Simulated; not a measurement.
## Geometry relaxation, with input and output: Pt₁₂HS (part 1 of 3)

Pt₁₂HS (slab, 14 atoms in the cell), computed with DFT PBE, scalar-relativistic, plane waves, PAW, spin-polarised.

The structure derives from an entry of the Crystallography Open Database. The input holds or restrains some coordinates. Forces given for the steps count only the free coordinates. It belongs to a series of runs on one base structure; here: SH at a top Pt site, atoms relaxed. Figures and captions count atoms from 1; the log counts them from 0 in places.

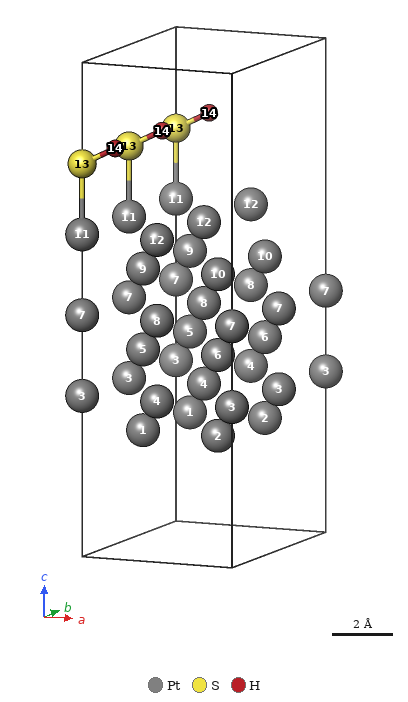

**Figure 1.** The input geometry (ball-and-stick view of the 1 × 2 repeat of the cell, with the vacuum cut short, seen slightly off an axis; atoms are numbered from 1 in the order of the input). An atom can appear more than once, as a periodic image.

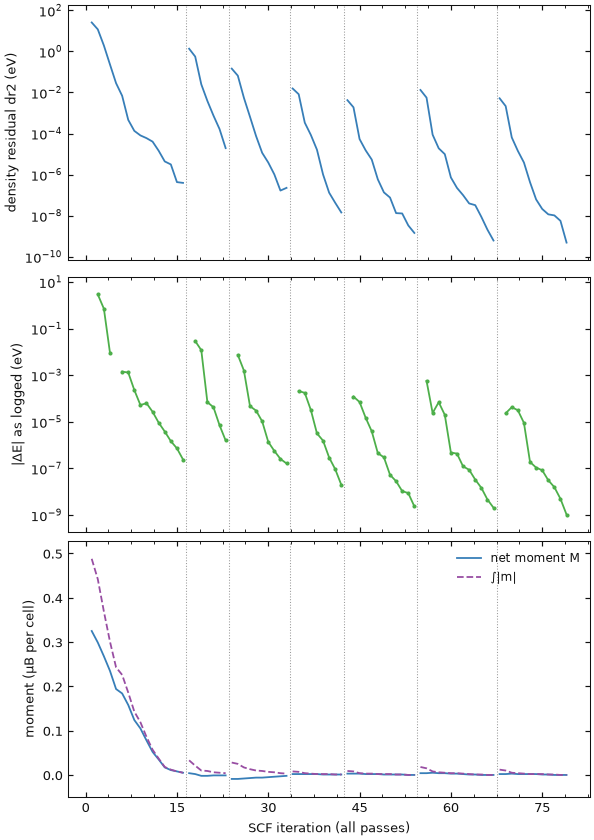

**Figure 2.** Convergence of the self-consistent field: density residual dr2, size of the energy change and magnetic moment against the SCF iteration. The dotted lines part the SCF passes of the relaxation: geometry steps, rejected trials and re-solves on a re-selected basis. The 7 passes take 7 to 16 iterations each, 79 in all. The net moment goes from 0.3 to 0.0 μB per cell, and ∫|m| falls to zero.

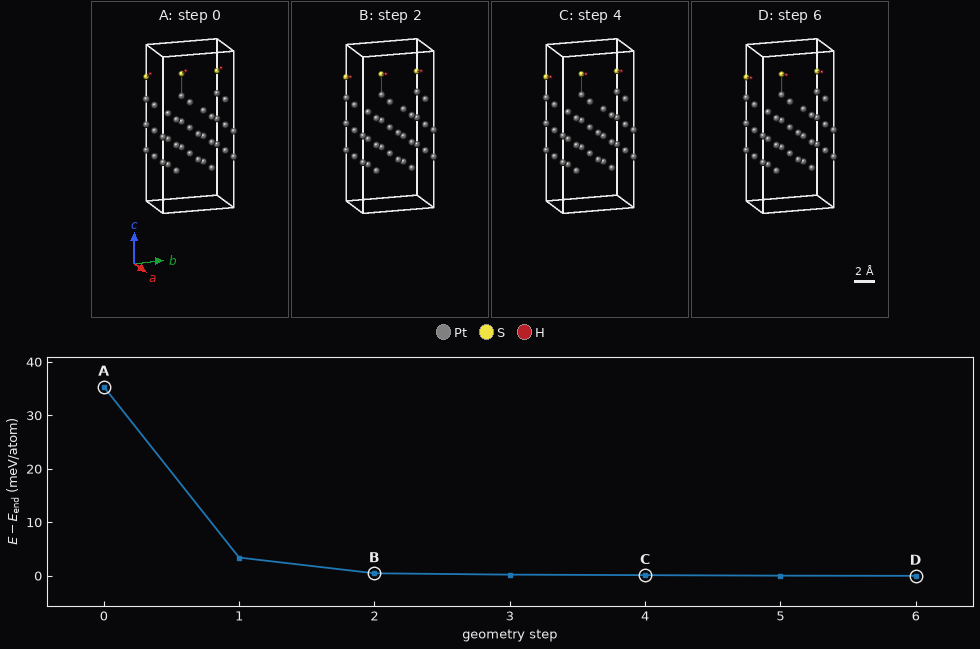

**Figure 3.** Frames of the restrained relaxation (ball-and-stick view of the 1 × 2 repeat of the cell, with the vacuum cut short, seen slightly off an axis) above the curves, on which the letters mark them (the first geometry is step 0 here and step 1 in the log).

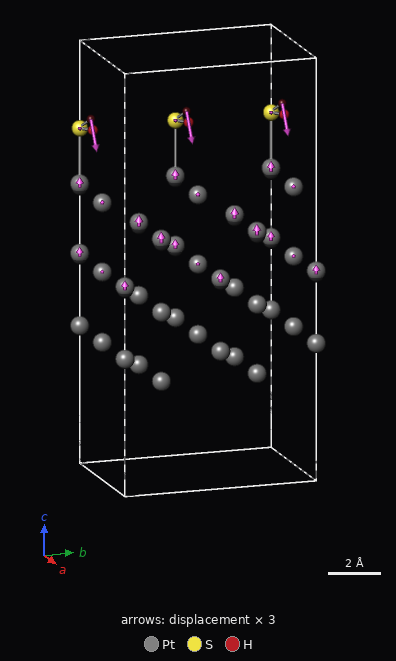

**Figure 4.** Start (faint) and end (solid) with the displacements as pink arrows, magnified 3 times (ball-and-stick view of the 1 × 2 repeat of the cell, with the vacuum cut short, seen slightly off an axis). The largest move is that of H14, 0.44 Å. Largest moves by element: H 0.44 Å, Pt 0.16 Å, S 0.05 Å. The lattice vectors keep their values. Among the contacts that change: Pt11–S13 2.420 → 2.225 Å, S13–H14 1.342 → 1.366 Å. Among the angles that change: Pt11–S13–H14 116.6° → 100.3°. Over 6 geometry steps the energy falls by 35.4 meV per atom. Largest force component: 1.6 eV/Å at the start, 0.013 eV/Å at the end. (Atoms are counted from 1 in the order of the input.)

These pictures come from the run below.

### Input
```yaml
crystal:
  lattice:
    - [5.53777746, 0.0, 0.0]
    - [0.0, 3.9158, 0.0]
    - [0.0, 0.0, 29.9422218799]
  atoms:
    - { symbol: Pt, position: [0.25, 0.5, 0.3339765512] }
    - { symbol: Pt, position: [0.75, 0.5, 0.3339765512] }
    - { symbol: Pt, position: [0.0, 0.0, 0.3802137471] }
    - { symbol: Pt, position: [0.5, 0.0, 0.3802137471] }
    - { symbol: Pt, position: [0.25, 0.5, 0.4264509429] }
    - { symbol: Pt, position: [0.75, 0.5, 0.4264509429] }
    - { symbol: Pt, position: [0.0, 0.0, 0.4726881387] }
    - { symbol: Pt, position: [0.5, 0.0, 0.4726881387] }
    - { symbol: Pt, position: [0.25, 0.5, 0.5189253345] }
    - { symbol: Pt, position: [0.75, 0.5, 0.5189253345] }
    - { symbol: Pt, position: [0.0, 0.0, 0.5651625303] }
    - { symbol: Pt, position: [0.5, 0.0, 0.5651625303] }
    - { symbol: S, position: [0.0, 0.0, 0.6459848557], spin: 1.0 }
    - { symbol: H, position: [0.2164285567, 0.0151474794, 0.6660234488] }
basis:
  ecutwfc: 600.0
  fft_grid_basis: typed
kpoints:
  mp_grid: { grid: [5, 7, 1] }
hamiltonian:
  xc: pbe
  pseudopotentials: { kind: paw }
scf:
  occupations: { method: gaussian, width: 0.1 }
output:
  forces: true
  eigenvalues: true
  populations: true
efield:
  axis: 3
  dipole_correction: true
  ramp_width: 0.04
magnetization:
  spin_polarized: true
relax:
  adjacent_minimum: "off"
  f_tol: 0.04
  max_steps: 40
  constraints: [{ sites: [0, 1, 2, 3, 4, 5] }]
```

Launch command:
```bash
dft run input.yaml --threads 4 --pin off --max-ram 8847MiB --backend cpu --events-out ev --progress --plain --runs-dir out
```

### Output
```
Engine: dft, x86_64-unknown-linux-gnu
Pseudopotentials: kind: paw
Pseudopotential: Pt, paw, valence charge 18, recommended cutoff 420 eV (normal), Pt.paw
Pseudopotential: S, paw, valence charge 6, recommended cutoff 420 eV (normal), S.paw
Pseudopotential: H, paw, valence charge 1, recommended cutoff 420 eV (normal), H.paw
Functional definition: PBE
  parameter kappa = 0.804
  parameter beta = 0.06672455060314922
  exchange = pbe_x(kappa = kappa, mu = beta*pi^2/3)
  correlation = pbe_c(beta = beta)
Crystal: 14 atoms, lattice volume = 649.292 Å³
Basis set: ecut = 600 eV, 21639 PW (Γ), exchange–correlation on 90×64×480 points (8 copies of the dense FFT grid, shifted against one another)
Bands: 135, of which v1, the nominal top of the filled ones, is band 112 counted from 1 (111 counted from 0)
Symmetry: 1 space group operations
k-points: 18 of 35 (time reversal used)
Non-local potential: Pt, projectors of the file, l = 0: 3, l = 1: 2, l = 2: 2, l = 3: 1
Non-local potential: S, projectors of the file, l = 0: 2, l = 1: 2, l = 2: 2
Non-local potential: H, projectors of the file, l = 0: 2, l = 1: 1
PAW form: soft (Blöchl's): semilocal exchange-correlation on the pseudo side does not see the compensation charge
PAW one-centre angular grid: Pt, 590 points (default); XC on 64 Gauss nodes
PAW one-centre angular grid: S, 110 points (default); XC on 64 Gauss nodes
PAW one-centre angular grid: H, 110 points (default); XC on 64 Gauss nodes
Initial density: superposition of atomic densities (neutral atoms: chi_scale 0, normalization atom)
Starting moments: Σ|m| = 1 μB on 1 of 14 sites
Initial wavefunctions: pseudopotential atomic-orbital guess
Functional: x = pbe(κ = 0.804, μ = 0.2195149727645171), c = pbe(β = 0.06672455060314922)
SCF iter   1: F=—  HF=-151193.121137 eV  |F-HF|=—  |Δ(HF+E_count)|=         —  Δρ=2.68e-2 (↑2.60e-2 ↓2.68e-2)  dr2=2.58e1  dr2_m=8.73e-2  M=0.325 μB ∫|m|=0.488 μB  β_m=0.44  ethr=3.10e-3  p=0.000 e·Å  D=1.21e-8 V/Å  ΔV_dip=-0.00 eV  dr2_dipole=1.47e-3  V_vac-E_F(+/−)=4.68/4.68 eV  ⟨swp⟩=7.9  Hψ=21028  notcnv=0  defer=141
Mixer restart at iter 1: flushing history
efield: sawtooth ramp at fractional position 0.9800 (placed from the atoms, in the widest stretch of the axis that holds none; the zero of the levels goes with the place), width 0.0400; the density the first Hamiltonian is built on has a dipole p = 0.000 e·Å; the dipole correction subtracts the counter field D = 1.21e-8 V/Å, which shifts the + side's vacuum level by -0.00 eV against the − side's; the planar-averaged density in the ramp window peaks in size at 6.3e-7 e/Å³
preconditioner: auto → LDOS  [metal: Δε(μ)=0.011 eV  Ē_g=7.198 eV  σ=0.100 eV  W_gap=0.06  n_scr=138 (ndim 8)  ℏωp=16.4 eV  f_vac=0.617  D(μ)=22.29/eV (n_scr^D=180)]
spin=Collinear: LDOS preconditioning applied to the charge; magnetization (m = ρ↑ − ρ↓) channel mixes plain (no charge-response kernel on spin).
SCF iter   2: F=—  HF=-151190.197925 eV  |F-HF|=—  |Δ(HF+E_count)|=    2.92e0  Δρ=1.54e-2 (↑1.47e-2 ↓1.54e-2)  dr2=1.19e1  dr2_m=3.32e-2  M=0.299 μB ∫|m|=0.442 μB  β_m=0.45  ethr=3.10e-3  p=0.009 e·Å  D=2.64e-3 V/Å  ΔV_dip=-0.08 eV  dr2_dipole=6.71e-5  V_vac-E_F(+/−)=4.72/4.80 eV  ⟨swp⟩=2.0  Hψ=8067  notcnv=0  defer=447
density mixer auto → msr1: a metal under ldos (density of states about μ 2.15 of a free-electron gas's, 138 screened modes)
SCF iter   3: F=—  HF=-151189.484266 eV  |F-HF|=—  |Δ(HF+E_count)|=   7.14e-1  Δρ=4.45e-3 (↑4.35e-3 ↓4.45e-3)  dr2=1.94e0  dr2_m=2.33e-3  M=0.268 μB ∫|m|=0.369 μB  β_m=0.54  ethr=3.10e-3  p=0.023 e·Å  D=6.34e-3 V/Å  ΔV_dip=-0.19 eV  dr2_dipole=2.02e-4  V_vac-E_F(+/−)=4.90/5.09 eV  ⟨swp⟩=2.0  Hψ=7231  notcnv=0  defer=447
SCF iter   4: F=—  HF=-151189.493465 eV  |F-HF|=—  |Δ(HF+E_count)|=   9.20e-3  Δρ=1.31e-3 (↑1.30e-3 ↓1.31e-3)  dr2=2.32e-1  dr2_m=5.11e-4  M=0.235 μB ∫|m|=0.301 μB  β_m=0.52  ethr=8.70e-4  p=0.008 e·Å  D=2.33e-3 V/Å  ΔV_dip=-0.07 eV  dr2_dipole=7.00e-4  V_vac-E_F(+/−)=5.11/5.18 eV  ⟨swp⟩=2.4  Hψ=5933  notcnv=0  defer=434
SCF iter   5: F=—  HF=-151189.485615 eV  |F-HF|=—  |Δ(HF+E_count)|=         —  Δρ=8.61e-4 (↑8.61e-4 ↓7.81e-4)  dr2=2.85e-2  dr2_m=7.67e-4  M=0.194 μB ∫|m|=0.243 μB  β_m=0.52  ethr=1.04e-4  p=0.007 e·Å  D=1.86e-3 V/Å  ΔV_dip=-0.06 eV  dr2_dipole=9.25e-5  V_vac-E_F(+/−)=5.19/5.24 eV  ⟨swp⟩=1.9  Hψ=6763  notcnv=0  defer=434
SCF iter   6: F=—  HF=-151189.487040 eV  |F-HF|=—  |Δ(HF+E_count)|=   1.42e-3  Δρ=5.06e-4 (↑5.06e-4 ↓4.52e-4)  dr2=6.89e-3  dr2_m=3.38e-4  M=0.184 μB ∫|m|=0.226 μB  β_m=0.73  ethr=1.28e-5  p=0.006 e·Å  D=1.66e-3 V/Å  ΔV_dip=-0.05 eV  dr2_dipole=1.18e-4  V_vac-E_F(+/−)=5.21/5.26 eV  ⟨swp⟩=1.9  Hψ=5875  notcnv=0  defer=434
SCF iter   7: F=—  HF=-151189.488351 eV  |F-HF|=—  |Δ(HF+E_count)|=   1.31e-3  Δρ=1.95e-4 (↑1.79e-4 ↓1.95e-4)  dr2=4.64e-4  dr2_m=1.53e-4  M=0.158 μB ∫|m|=0.186 μB  β_m=0.86  ethr=3.09e-6  p=0.006 e·Å  D=1.63e-3 V/Å  ΔV_dip=-0.05 eV  dr2_dipole=2.45e-5  V_vac-E_F(+/−)=5.22/5.27 eV  ⟨swp⟩=2.0  Hψ=7101  notcnv=0  defer=434
SCF iter   8: F=—  HF=-151189.488582 eV  |F-HF|=—  |Δ(HF+E_count)|=   2.31e-4  Δρ=1.37e-4 (↑1.37e-4 ↓1.10e-4)  dr2=1.35e-4  dr2_m=7.11e-5  M=0.124 μB ∫|m|=0.143 μB  β_m=0.90  ethr=2.08e-7  p=0.007 e·Å  D=1.98e-3 V/Å  ΔV_dip=-0.06 eV  dr2_dipole=1.05e-7  V_vac-E_F(+/−)=5.21/5.27 eV  ⟨swp⟩=3.0  Hψ=9298  notcnv=0  defer=434
SCF iter   9: F=—  HF=-151189.488634 eV  |F-HF|=—  |Δ(HF+E_count)|=   5.26e-5  Δρ=9.88e-5 (↑9.88e-5 ↓8.89e-5)  dr2=8.11e-5  dr2_m=4.39e-5  M=0.105 μB ∫|m|=0.119 μB  β_m=0.93  ethr=6.06e-8  p=0.007 e·Å  D=1.85e-3 V/Å  ΔV_dip=-0.06 eV  dr2_dipole=4.94e-9  V_vac-E_F(+/−)=5.21/5.27 eV  ⟨swp⟩=3.0  Hψ=10152  notcnv=0  defer=434
SCF iter  10: F=—  HF=-151189.488697 eV  |F-HF|=—  |Δ(HF+E_count)|=   6.30e-5  Δρ=7.27e-5 (↑6.37e-5 ↓7.27e-5)  dr2=5.98e-5  dr2_m=1.95e-5  M=0.078 μB ∫|m|=0.086 μB  β_m=0.82  ethr=3.64e-8  p=0.006 e·Å  D=1.78e-3 V/Å  ΔV_dip=-0.05 eV  dr2_dipole=7.71e-7  V_vac-E_F(+/−)=5.21/5.27 eV  ⟨swp⟩=3.0  Hψ=10610  notcnv=0  defer=434
SCF iter  11: F=—  HF=-151189.488724 eV  |F-HF|=—  |Δ(HF+E_count)|=   2.70e-5  Δρ=4.88e-5 (↑3.70e-5 ↓4.88e-5)  dr2=4.04e-5  dr2_m=7.20e-6  M=0.052 μB ∫|m|=0.057 μB  β_m=0.74  ethr=2.68e-8  p=0.007 e·Å  D=1.82e-3 V/Å  ΔV_dip=-0.05 eV  dr2_dipole=8.61e-9  V_vac-E_F(+/−)=5.21/5.27 eV  ⟨swp⟩=3.0  Hψ=10620  notcnv=0  defer=434
SCF iter  12: F=—  HF=-151189.488733 eV  |F-HF|=—  |Δ(HF+E_count)|=   9.20e-6  Δρ=3.03e-5 (↑3.03e-5 ↓2.39e-5)  dr2=1.45e-5  dr2_m=2.74e-6  M=0.035 μB ∫|m|=0.037 μB  β_m=0.70  ethr=1.81e-8  p=0.007 e·Å  D=1.82e-3 V/Å  ΔV_dip=-0.05 eV  dr2_dipole=2.30e-7  V_vac-E_F(+/−)=5.21/5.27 eV  ⟨swp⟩=3.0  Hψ=8321  notcnv=0  defer=434
SCF iter  13: F=—  HF=-151189.488737 eV  |F-HF|=—  |Δ(HF+E_count)|=   3.84e-6  Δρ=1.59e-5 (↑1.21e-5 ↓1.59e-5)  dr2=4.38e-6  dr2_m=8.30e-7  M=0.017 μB ∫|m|=0.018 μB  β_m=0.73  ethr=6.50e-9  p=0.007 e·Å  D=1.81e-3 V/Å  ΔV_dip=-0.05 eV  dr2_dipole=1.92e-7  V_vac-E_F(+/−)=5.21/5.27 eV  ⟨swp⟩=3.0  Hψ=10546  notcnv=0  defer=434
SCF iter  14: F=—  HF=-151189.488739 eV  |F-HF|=—  |Δ(HF+E_count)|=   1.48e-6  Δρ=9.58e-6 (↑9.54e-6 ↓9.58e-6)  dr2=3.13e-6  dr2_m=4.36e-7  M=0.011 μB ∫|m|=0.012 μB  β_m=0.86  ethr=1.97e-9  p=0.007 e·Å  D=1.83e-3 V/Å  ΔV_dip=-0.05 eV  dr2_dipole=8.50e-7  V_vac-E_F(+/−)=5.21/5.27 eV  ⟨swp⟩=15.4  Hψ=20453  notcnv=0
SCF iter  15: F=—  HF=-151189.488739 eV  |F-HF|=—  |Δ(HF+E_count)|=   7.30e-7  Δρ=6.26e-6 (↑6.26e-6 ↓5.75e-6)  dr2=4.31e-7  dr2_m=1.72e-7  M=0.008 μB ∫|m|=0.008 μB  β_m=0.91  ethr=1.40e-9  p=0.007 e·Å  D=1.83e-3 V/Å  ΔV_dip=-0.05 eV  dr2_dipole=9.96e-10  V_vac-E_F(+/−)=5.21/5.27 eV  ⟨swp⟩=6.2  Hψ=11708  notcnv=0
SCF iter  16: F=-151189.488739 eV  HF=-151189.488740 eV  |F-HF|=4.14e-7  |Δ(HF+E_count)|=   2.42e-7  Δρ=3.94e-6 (↑3.52e-6 ↓3.94e-6)  dr2=3.95e-7  dr2_m=6.64e-8  M=0.005 μB ∫|m|=0.005 μB  ethr=1.93e-10  p=0.007 e·Å  D=1.83e-3 V/Å  ΔV_dip=-0.05 eV  dr2_dipole=1.10e-7  V_vac-E_F(+/−)=5.21/5.27 eV  ⟨swp⟩=5.7  Hψ=11130  notcnv=0
WARN: the starting moments were not kept: the SCF closed with an absolute magnetisation of 5.4e-3 μB, where they sum to 1 μB in size (1 site). That is at most 0.1 of that sum. Measured as dr2_m measures the in/out step, that magnetisation stands 1.3e-6 eV from none, at or under the dr2_threshold of 4.0e-5 eV: it is no larger than a step whose dr2_m would equal this threshold. The system may hold no moment; this SCF shows only that its start led to no more than that. To try another start: raise the starting moments (crystal.atoms[].spin, magnetization.per_species, magnetization.initial_magnetization, or on a non-collinear deck that types none of these the spinor_matrix: blocks that start its atoms; where the total moment is fixed, keep their sum and leave initial_magnetization as it is; typed ones take the place of any that the run laid by itself, positive ones on a crystal's lanthanoids without a Hubbard term where scf.initial_density.shell_occupations: [] is typed) or, if the notice of its spin-set hold's release reads "site moments contracting" or "site moments show no strong build", lengthen the hold (scf.mixing.spin_hold: { on: { confirm: 4 } }). Each may lead to a state that holds a moment. A second SCF, from the converged charge density, with the starting moments and any scf.initial_density.shell_occupations laid on it anew, would have followed, and was not run: the deck does not ask for one (magnetization.retry_lost_moments is false, the default). To let it run, set magnetization.retry_lost_moments: true and run the deck again, where that key's refused combinations let it; where memory then withholds it, that run's warning says so.
SCF 1 converged in 16 iterations: F = -151189.488739 eV  dr2 = 3.95e-7
  greatest PAW one-centre occupation: 1.000 electrons in one spin orbital (limit 2), on the Pt atom at site 6 (counted from 0), in its partial waves of l = 0
relax step   1: F+E_penalty+E_count = -151189.48873914 eV  Δ(F+E_penalty+E_count) = +0.000e0 eV  max|allowed force component| = 1.624e0 eV/Å  Δτ_max = 0.0000 Å  (16 SCF iters, dr2 threshold 4.00e-5 eV, accepted)
Initial density: handed on by an earlier stage of this run
Starting moments: Σ|m| = 1 μB on 1 of 14 sites; this step starts from the density that it was given
Initial wavefunctions: those handed on with the density
iter 1 solved again at ethr=6.18e-4 eV; its pass at ethr=3.10e-3 eV (dr2=1.38e0 eV) is discarded
```

A run of the PBE relaxation behind this (14 atoms in its input) took 28 min of wall time on 4 threads of Intel Xeon Platinum 8259CL (Skylake/Cascade Lake), with a peak memory of 5.5 GiB. The host was shared with other jobs. The program was a development build.
